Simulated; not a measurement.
# Charge state 0 of F_i (void) in GaN (F-43m), part 2 of 2

Aim: the structure, spin and electronic states of F_i (void) in GaN (F-43m) with charge 0. The model is a cell of 54 host atoms with 1 F put in.

Plane-wave PAW DFT, r2SCAN; relaxation and single points of a defect supercell.

So far: Set-up; Relaxation, r2SCAN.

## 2. Relaxation, r2SCAN (continued)

Level of this step: plane-wave PAW DFT, r2SCAN; relaxation of all atoms of a defect supercell; PAW set soft_1.

Relaxation path:

```csv
step,energy less that of the first step (eV),largest force component (eV/Å)
1,0.0000,3.4800
2,-1.5708,1.1276
3,-1.9720,0.0983
4,-1.9736,0.0896
5,-1.9756,0.0282
6,-1.9757,0.0056
7,-1.9757,0.0019
```

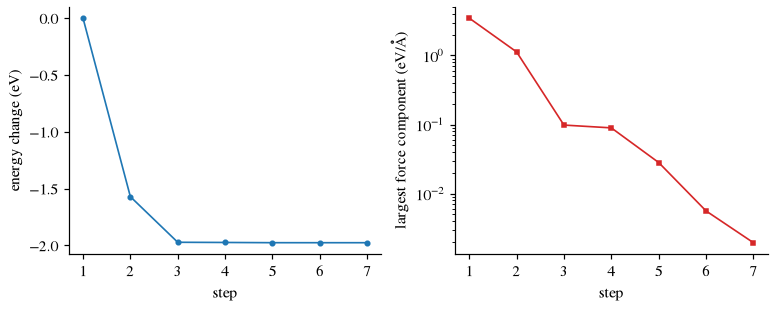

Energy and largest force along the relaxation.

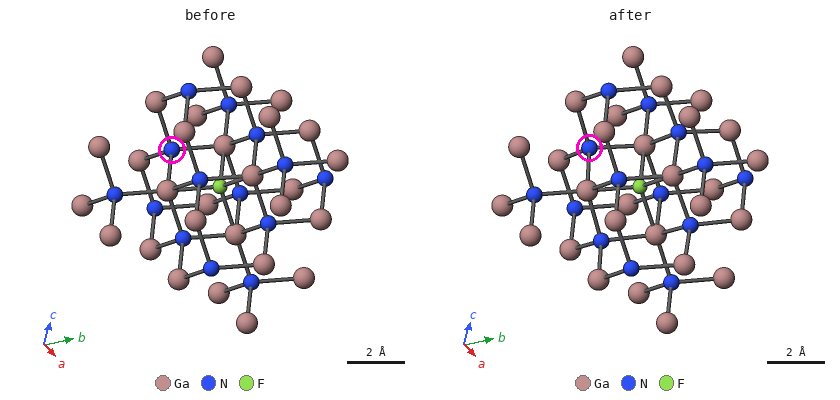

Before and after: the atoms that start within 5 Å of the centre. N2, which moves most, is ringed if it is among them.

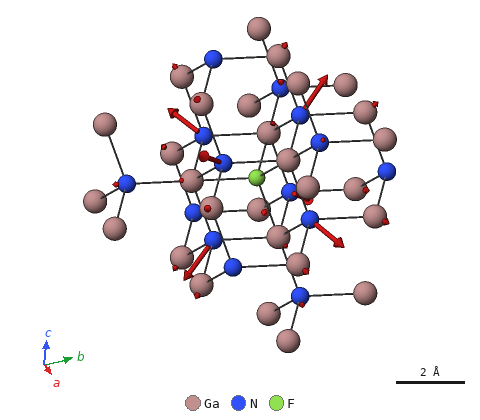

Displacements in the relaxation from the typed sites near the centre, exaggerated, the mean shift taken out; the longest in the cell stands for 0.11 Å.

The atoms that moved most (Å, from the sites as typed, ahead of the random displacement, the mean shift of all atoms taken out):

```csv
atom,dx,dy,dz,length
N2,-0.001,0.001,-0.109,0.109
N24,-0.107,0.002,-0.002,0.107
N12,0.001,-0.106,-0.001,0.106
N30,-0.002,-0.002,0.105,0.105
N8,0.104,-0.003,-0.003,0.104
N20,-0.004,0.104,-0.004,0.104
Ga35,0.003,-0.002,0.019,0.020
Ga47,-0.001,0.002,0.019,0.020
```

The largest force component ends at 0.0019 eV/Å, within the tolerance of 0.02 eV/Å. The energy fell by 1.98 eV, counted from the randomly displaced start.

Neighbours of F55 at the end:

```csv
atom,distance (Å)
Ga29,1.956
Ga7,1.957
Ga19,1.957
Ga25,1.958
N12,2.353
N24,2.354
N2,2.355
N20,2.356
N8,2.356
N30,2.356
```

## 3. Levels and charges at this geometry

This run also reports how far each state near the gap is spread, and the spin density at the nuclei.

The input, q0_M1.point/input.yaml:

```yaml
crystal:
  checkpoint: "../q0_M1.relax.run"
  host: checkpoint
basis:
  ecutwfc: 500
  xc_grid: 2
hamiltonian:
  xc: r2scan
  pseudopotentials: { kind: paw, paw: { folder: soft_1 } }
kpoints:
  mp_grid: { grid: [2, 2, 2], shift: [0.5, 0.5, 0.5] }
magnetization:
  spin_polarized: true
  initial_magnetization: 1
  spin_locking: { lock_magnetization: hard }
scf:
  occupations: { method: fixed }
  max_iter: 80
output:
  forces: true
  eigenvalues: true
  charged_corrections:
    epsilon: 6.0
    static_epsilon: 10.56
    defect_position: [0.25, 0.25, 0.916667]
  eigenstates: { localisation: true }
  populations: true
  efg: {}
  band_densities: [{ bands: [v1, v1] }, { bands: [c1, c1] }]
  write_density: true
  write_potential: true
  volumetric_format: npy
checkpoint:
  read: "../q0_M1.relax.run"
  write: "../q0_M1.point.run"
  compress: false
  write_wavefunctions: false
  write_every: 100000
```

The run is started by

```bash
> dft run input.yaml --threads 4 --pin off --max-ram 7536MiB --backend cpu --events-out ev --progress --plain --runs-dir out
```

Numbers of over 12 decimals in the logs are rounded to 6 here.

The program printed:

```text
[...]
crystal.checkpoint: the structure is that of <dir>, a `relax` run, at its step 7: its result, under r2scan at a charge of 0 e; 55 atoms read, 0 with a starting moment; crystal.structure_sha256 for this input is
[...]
Crystal: 55 atoms, lattice volume = 614.353 Å³
Basis set: ecut = 500 eV, 15593 PW (Γ), exchange–correlation on 144×144×144 points (8 copies of the dense FFT grid, shifted against one another)
Bands: 302, of which v1, the nominal top of the filled ones, is band 247 counted from 1 (246 counted from 0)
Symmetry: 1 space group operations
[...]
k-points: 4 of 8 (time reversal used)
[...]
Stability of the state it starts from, as read at its close in the collinear treatment: not read, because the mixer in use, unlike msr1, does not test its closes by its own steps (another_mixer); its run was given moments
Starting moments: Σ|m| = 1 μB on 55 of 55 sites; this step starts from the density that it was given
[...]
SCF iter   1: F=—  HF=-113567.463323 eV  |F-HF|=—  |Δ(HF+E_count)|=         —  Δρ=1.09e-6 (↑1.09e-6 ↓1.08e-6)  dr2=3.02e-8  dr2_τ=1.11e-10  dr2_m=2.05e-11  M=1.000 μB ∫|m|=1.232 μB  β_m=1.20  ethr=1.94e-11  ⟨swp⟩=3.0  Hψ=5966  notcnv=0
[...]
SCF iter   2: F=-113567.463323 eV  HF=-113567.463323 eV  |F-HF|=1.51e-9  |Δ(HF+E_count)|=   1.46e-9  Δρ=8.42e-7 (↑8.39e-7 ↓8.42e-7)  dr2=1.86e-8  dr2_τ=6.85e-11  dr2_m=6.76e-12  M=1.000 μB ∫|m|=1.232 μB  ethr=6.12e-12  ⟨swp⟩=5.0  Hψ=10329  notcnv=0
SCF 1 converged in 2 iterations: F = -113567.463323 eV  dr2 = 1.86e-8
[...]
this state was not tested for a lower state beside it, because the mixer in use, unlike msr1, does not test its closes by its own steps (another_mixer; see scf.mixing.algorithm and scf.lower_state_search)
SCF converged after 2 iterations
Magnetization: 1.0000 μB (247.0000 up, 246.0000 down)
Absolute magnetization: 1.2323 μB (∫|ρ↑−ρ↓|, with the PAW one-centre terms)
[...]
Per-site moments (μB) at R_I (Å): [(0.00150001, 0.782034), (0.052117, 0.782034), (0.00209541, 0.784174), [... 52 left out ...]
Free energy (F): -113567.463323 eV
[...]
Internal energy: -113567.463323 eV  (E = F + TS)
E sigma→0 (E₀):  -113567.463323 eV
Fermi energy:    9.571330 (↑ 9.485269, ↓ 9.571330) eV
[...]
--- Forces (eV/Å), atoms counted from 1 ---
  atom   1  Ga     0.00104933     0.00022701     0.00056786
  atom   2  N     -0.00014054    -0.00024054    -0.00149852
  [... 4 atoms left out ...]
  atom   7  Ga     0.00137684    -0.00006445    -0.00015821
  atom   8  N      0.00144456    -0.00059122    -0.00084746
  [... 3 atoms left out ...]
  atom  12  N      0.00002252    -0.00106709    -0.00029984
  [... 6 atoms left out ...]
  atom  19  Ga     0.00045689     0.00030250     0.00028189
  atom  20  N     -0.00068428     0.00076742    -0.00052085
  [... 4 atoms left out ...]
  atom  25  Ga     0.00139790     0.00129995     0.00187989
  [... 3 atoms left out ...]
  atom  29  Ga     0.00031029     0.00018137     0.00088566
  atom  30  N     -0.00018045    -0.00080506     0.00103104
  [... 24 atoms left out ...]
  atom  55  F      0.00017611     0.00064194     0.00003078
  max |Σ_I F_I| component: 6.28e-3 eV/Å
--- PAW observables at the nuclei: V_zz in 10²¹ V/m², potentials from the cell's mean, atoms counted from 1 ---
  [... 2 lines on atoms farther from the defect left out ...]
  atom   2  N  V_zz =    -2.041496   η = 0.1670   by run symmetry: allowed
            electrostatic potential = -518.345279 V   contact ρ = 1412.684202 e/Å³   contact ρ_s (e/Å³): all electrons +0.054906, valence +0.131605
  [... 8 lines on atoms farther from the defect left out ...]
  atom   7  Ga V_zz =    -2.450893   η = 0.4144   by run symmetry: allowed
[...]
atom   8  N  V_zz =    -2.032918   η = 0.2266   by run symmetry: allowed
[...]
atom  12  N  V_zz =    -1.826021   η = 0.1217   by run symmetry: allowed
[...]
atom  19  Ga V_zz =    -2.343627   η = 0.3568   by run symmetry: allowed
[...]
atom  20  N  V_zz =    -1.910033   η = 0.1312   by run symmetry: allowed
[...]
atom  25  Ga V_zz =    -2.709784   η = 0.2031   by run symmetry: allowed
[...]
atom  29  Ga V_zz =    -2.634325   η = 0.4773   by run symmetry: allowed
[...]
atom  30  N  V_zz =    -2.207336   η = 0.2918   by run symmetry: allowed
[...]
atom  55  F  V_zz =    -0.395283   η = 0.6102   by run symmetry: allowed
[...]
--- Band table (eV; the first three rows and the last of 8) ---
[...]
[... further k-points left out ...]
--- Löwdin populations: 55 sites ---
  site symbol       q [e]    m [muB]
     0     Ga     12.1670    -0.0071
     1      N      5.7979     0.0708
  [... 4 atoms left out ...]
     6     Ga     12.1092    -0.0070
     7      N      5.7996     0.0648
  [... 3 atoms left out ...]
    11      N      5.7955     0.0793
  [... 6 atoms left out ...]
    18     Ga     12.1092    -0.0070
    19      N      5.7984     0.0689
  [... 4 atoms left out ...]
    24     Ga     12.1095    -0.0066
  [... 3 atoms left out ...]
    28     Ga     12.1092    -0.0070
    29      N      5.8012     0.0590
  [... 24 atoms left out ...]
    54      F      7.4164     0.0094
  spilling = 0.001695 (of n_electrons = 493.000000)
--- Band densities, each state counted as filled ---
  window                                       electrons  max residual (eV)  cut levels
  bands: [v1, v1]                    1.000000 + 1.000000             6.9e-6           0
  bands: [c1, c1]                    1.000000 + 1.000000             8.3e-6           0
```

Run time: 2 min. Hardware: 4 threads of Arm Neoverse V2, shared host; peak memory 4.8 GiB; 7.3 min of CPU time.

States next to the filling edge at the first k-point, on the run's own zero (eigenstates.tsv). The participation number counts the atoms that a state is spread over, of 55; bands count from 0.

```csv
spin,band,energy (eV),occupation,participation,largest share on,share
down,240,8.890,1.00,26.3,N2,0.07
down,241,8.975,1.00,25.6,N28,0.10
down,242,8.981,1.00,24.8,N32,0.10
down,243,9.136,1.00,30.7,N30,0.07
down,244,9.151,1.00,31.2,N20,0.07
down,245,9.571,1.00,31.9,N30,0.06
down,246,9.592,0.00,31.6,N20,0.06
down,247,12.458,0.00,53.1,N26,0.02
down,248,14.196,0.00,53.0,Ga5,0.03
down,249,14.240,0.00,50.9,Ga5,0.03
down,250,14.241,0.00,50.9,Ga5,0.03
up,241,8.895,1.00,27.2,N32,0.08
up,242,8.903,1.00,26.6,N28,0.08
up,243,9.043,1.00,30.9,N20,0.06
up,244,9.057,1.00,31.2,N30,0.07
up,245,9.468,1.00,33.6,N20,0.06
up,246,9.485,1.00,33.3,N30,0.06
up,247,12.432,0.00,53.2,N26,0.02
up,248,14.181,0.00,53.0,Ga5,0.03
up,249,14.234,0.00,50.8,Ga5,0.03
up,250,14.235,0.00,50.8,Ga5,0.03
up,251,14.344,0.00,45.9,Ga51,0.04
```

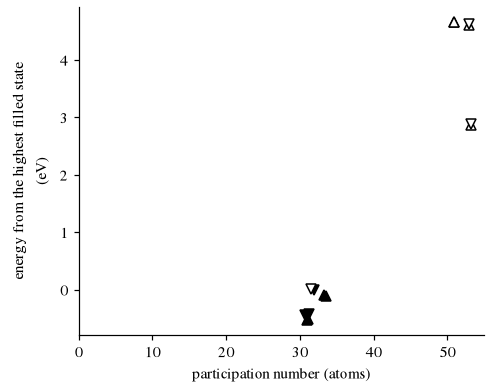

States next to the filling edge at the first k-point: energy against spread. Filled marks are occupied, open marks empty; triangles up and down are the spins.

Valence electrons by atom (Löwdin), nearest atoms first, with the excess over far atoms of the same element, which can also hold differences between inequivalent host sites (the log counts sites from 0):

```csv
atom,distance from the centre (Å),electrons,excess
F55,0.01,7.416,-
Ga25,1.95,12.109,-0.049
Ga7,1.95,12.109,-0.049
Ga29,1.96,12.109,-0.049
Ga19,1.97,12.109,-0.049
N8,2.34,5.800,0.000
N12,2.35,5.795,-0.004
N30,2.35,5.801,0.002
```

The largest moments in the atoms' spheres: N12 0.06, N24 0.06, N2 0.05, N20 0.05, N8 0.05, N30 0.04 μB.

Contact couplings A = (2/3) μ0 ge μB gN μN ρs / (2S h), for each element's most abundant magnetic isotope:

```csv
atom,isotope,distance from the centre (Å),contact spin density (e/Å³),A (MHz)
Ga25,69Ga,1.95,-0.381,-60.7
Ga17,69Ga,3.74,-0.360,-57.4
Ga29,69Ga,1.96,-0.353,-56.2
Ga41,69Ga,3.76,-0.347,-55.4
Ga7,69Ga,1.95,-0.335,-53.4
Ga3,69Ga,3.74,-0.327,-52.1
Ga19,69Ga,1.97,-0.323,-51.6
Ga11,69Ga,3.75,-0.300,-47.9
Ga23,69Ga,3.75,-0.299,-47.6
Ga1,69Ga,3.75,-0.296,-47.2
```

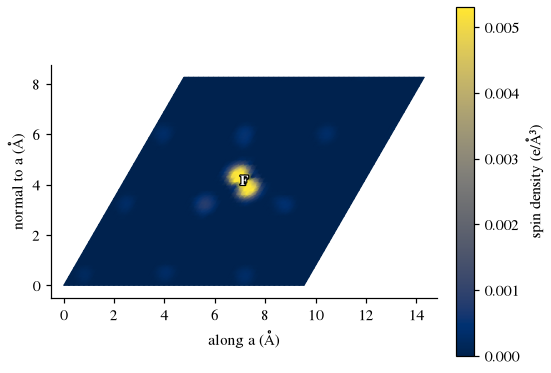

Spin density in the ac plane at fractional y = 0.250, through the centre, with atoms of F within 0.45 Å of it.

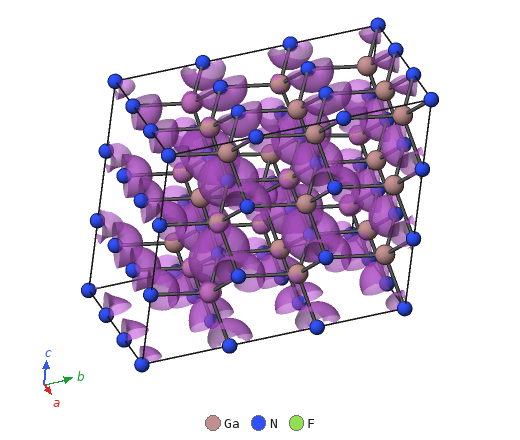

Surface of spin density = 0.0051 e/Å³, which holds about 70 % of the integral of its size. Bonds to atoms that aren't drawn are left out.

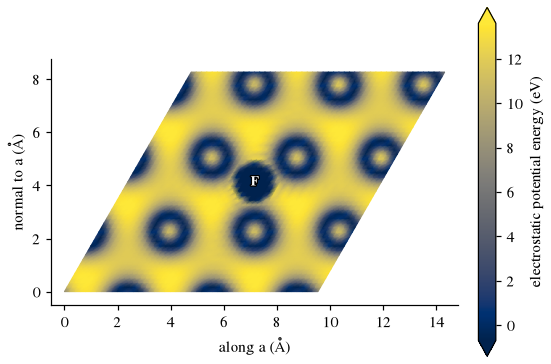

Electrostatic potential energy in the ac plane at fractional y = 0.250, through the centre, with atoms of F within 0.45 Å of it. With pseudopotentials it is smooth inside the atoms' cores, unlike the true potential.

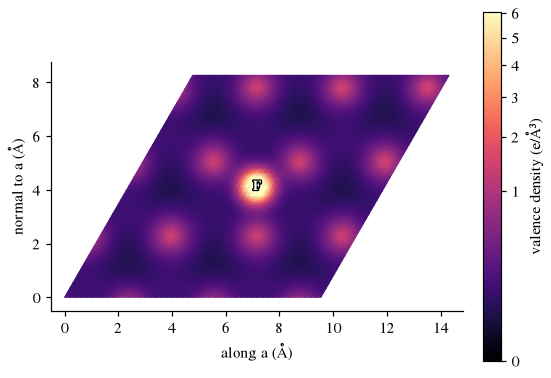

Valence density in the ac plane at fractional y = 0.250, through the centre, with atoms of F within 0.45 Å of it. It is the smooth field of the valence electrons, not physical close to the nuclei. The colour scale is stretched toward low values.

From the caveats of place-levels on the r2SCAN run of this state at a 2×2×2 shifted mesh, each cut to its opening words:

- charge 0 (1 μB): filled levels lie above empty ones at the fixed electron count
- charge 0 (1 μB): flagged: stability check not made

## 4. Results

- charge: 0
- total moment: 1.00 μB, locked in the input
- energy gained in the first finished relaxation of this state as set up: 1.98 eV, from the start as set up
- largest displacement from the places given at the start: 0.11 Å
- neighbours of F55: Ga 1.96, Ga 1.96, Ga 1.96, Ga 1.96, N 2.35, N 2.35, N 2.36, N 2.36, N 2.36, N 2.36 Å
- states at the filling edge: highest filled above lowest empty
- largest moment in an atom's sphere: 0.06 μB on N12; 1 other comes within a tenth of that

In words: At charge 0 the cell relaxes by 1.98 eV from its start (a figure that depends in part on that start) in its first finished relaxation; after the last one (r2SCAN) atoms stand up to 0.11 Å from the places given at the start. place-levels (r2SCAN) holds charge 0 at 1 μB, and puts (0/−1) at 0.07 eV above the valence top, with a gap of 2.17 eV. The energy fell by 1.976 eV from the randomly displaced start; against the sites as typed, N2 ends farthest off, by 0.11 Å, once the mean shift is taken out. Under r2SCAN at a 2×2×2 shifted mesh, the highest filled level lies above the lowest empty one, over k-points or spin channels, which fixed occupations don't describe. Under r2SCAN the spin or a carrier reads as spread out; as far as it is, those hyperfine couplings shrink as the cell grows and aren't those of a centre alone. What this leaves open: r2SCAN makes the gap too small and tends to spread out bound carriers.

[Logs are printed without paths, hosts, clocks, repeated set-up lines and the standing remarks that a program may print on its own settings, such as how far it seeks lower states.]

[Hosts, paths, dates, database ids (printed as entryN), source tags and the programs' standing remarks are cut or masked in the printed files.]

[A defect's name tells the site on which it was built; relaxed atoms can leave that site.]

[For some hosts the program warned that the k-mesh of the response run may be too coarse for force constants and the static dielectric constant; such warnings are not shown here.]
